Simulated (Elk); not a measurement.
# Optical response of KF

Carobbiite (KF) in the cubic space group Fm3̄m, with a = 5.344 Å. Elk computed the response with PBE, for independent particles, on a mesh of 13 × 13 × 13 k-points, with Lorentzian lines of 0.30 eV full width, widened afterwards by a Gaussian of 0.47 eV to dampen the ripples of the k-mesh.

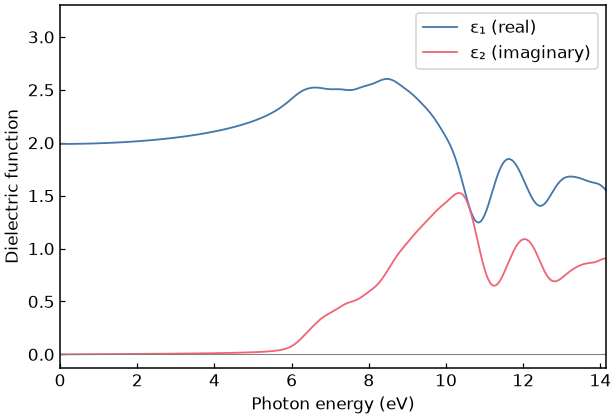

**What refractive index does the plot give for light well below the gap?** √1.99 = 1.41.

**At which photon energy is ε₂ largest?** At 10.4 eV.

Small bumps, above all near the onset, can be left over from the k-mesh. The attraction between electron and hole is left out; with a gap this wide it binds excitons that shape the first part of a measured spectrum. Local fields are left out too. The gap of PBE is as a rule too small: direct transitions that show just above it here may need more energy in the real crystal.

Wall times in the study that this comes from, which may hold more runs than are used here (Elk, PBE, LAPW, KF, 2 atoms, k-mesh 13×13×13), all on 4 threads of Intel Xeon Platinum 8259CL at 2.50GHz (Skylake/Cascade Lake), shared host:

| run | wall time |
| --- | --- |
| SCF | 12 s |
| independent-particle spectrum | 2.6 s |

Each time is that of one step. Some steps read the files of earlier runs, which need not all be listed here.
